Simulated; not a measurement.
Sr$_{3}$EuNb$_{4}$O$_{12}$ (20 atoms in the cell, total charge +0.5), run with an electronic-structure code.

```
crystal:
  lattice:
    - [-5.7369922198, 8.75007e-05, -0.0003261181]
    - [-0.0003272694, -0.0002293114, -5.7557903307]
    - [0.0001235522, -8.0760272161, -0.0003226519]
  atoms:
    - { symbol: Sr, position: [0.001153515, 0.0039387893, 0.7508765947] }
    - { symbol: Eu, position: [0.4995892827, 0.5050181738, 0.2506104514], spin: 7.0 }
    - { symbol: Sr, position: [0.5008685973, 0.4991422881, 0.7506776853] }
    - { symbol: Sr, position: [-2.37569e-05, 0.9986459619, 0.2509902688] }
    - { symbol: Nb, position: [0.5008779726, 1.0005855859, 0.5004763133] }
    - { symbol: Nb, position: [0.9999231307, 0.5003796839, 1.0006067142] }
    - { symbol: Nb, position: [0.0005788007, 0.5001203283, 0.5005526671] }
    - { symbol: Nb, position: [0.5002460856, 0.0008237014, 0.0004768175] }
    - { symbol: O, position: [0.5007443826, 0.0440688344, 0.2504481313] }
    - { symbol: O, position: [0.9996698316, 0.543707872, 0.7504314496] }
    - { symbol: O, position: [1.0011144937, 0.4566402039, 0.2504636922] }
    - { symbol: O, position: [0.5010898135, 0.9560137616, 0.750444565] }
    - { symbol: O, position: [0.2500472956, 0.2496317995, 0.523812324] }
    - { symbol: O, position: [0.749261347, 0.7494116836, 0.0233903236] }
    - { symbol: O, position: [0.7510799922, 0.2494123781, 0.9774114431] }
    - { symbol: O, position: [0.2507383414, 0.7501758666, 0.4778493852] }
    - { symbol: O, position: [0.2500525323, 0.2502074827, 0.9774545742] }
    - { symbol: O, position: [0.7506920288, 0.750275101, 0.4777044431] }
    - { symbol: O, position: [0.7510717687, 0.249753482, 0.522758986] }
    - { symbol: O, position: [0.2490503618, 0.7514890768, 0.0224839706] }
basis:
  ecutwfc: 420
kpoints:
  mp_grid: { grid: [4, 4, 4] }
hamiltonian:
  xc: pbe
  hubbard: { sites: [{ species: Eu, l: f, u_eff: 6.0 }] }
scf:
  occupations: { method: gaussian, width: 0.05 }
  lower_state_search: "off"
  max_iter: 60
output:
  forces: true
  eigenvalues: true
  stress: true
magnetization:
  spin_polarized: true
total_charge: 0.5
```

Run as:
```bash
dft run input.yaml --threads 8 --pin off --max-ram 14336MiB --backend cpu --events-out ev --progress --plain --runs-dir out
```

**How does the iteration go?**

Converged, in 16 iterations. The residual comes down, with one marked jump up, by a factor of about 2, at step 10. The program keeps the magnetisation out of the quasi-Newton mixer until iteration 8 and then restarts the mixer with it. The net moment stays at 7.0 μB per cell. The input holds a fault (a charge that the system can't hold). The SCF closed all the same, which doesn't make the results meaningful for the real system.

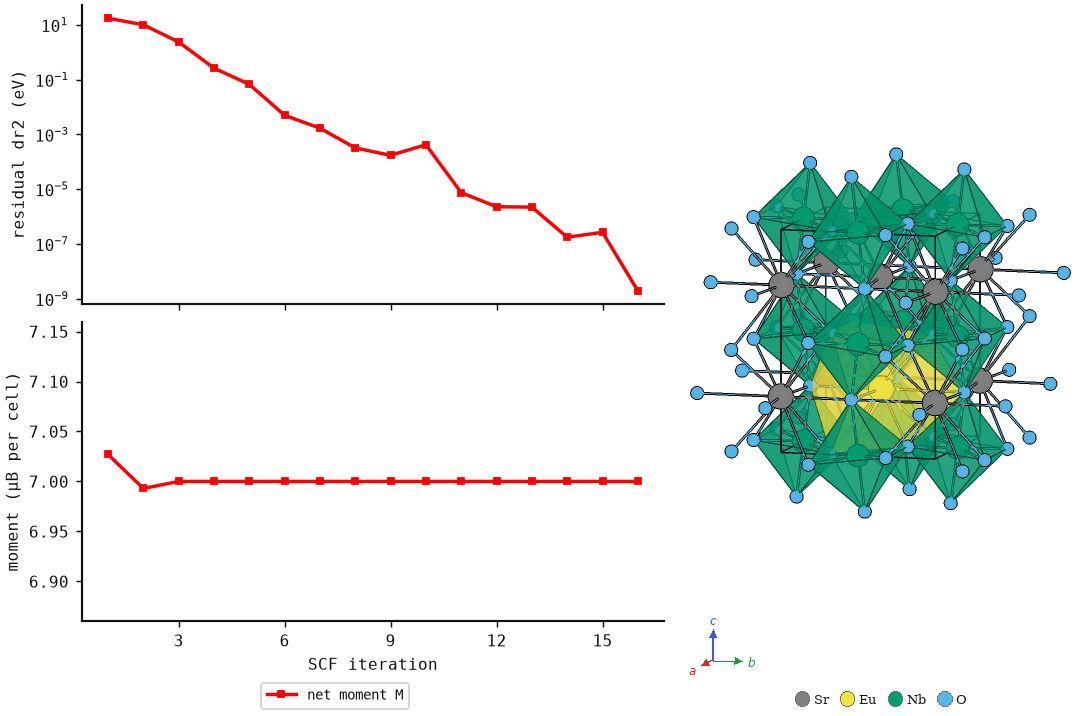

Beside the plot: the structure.

SCF iterations of a calculation: density residual dr2, magnetic moments. dr2 is the charge part; the magnetisation has a residual of its own.

Run time: the run behind this (20 atoms in its input) took 20 s (wall time) on 8 threads of AMD EPYC 9R45 (Zen 5), with a peak memory of 2.8 GiB. The host was shared, and the program was a development build.
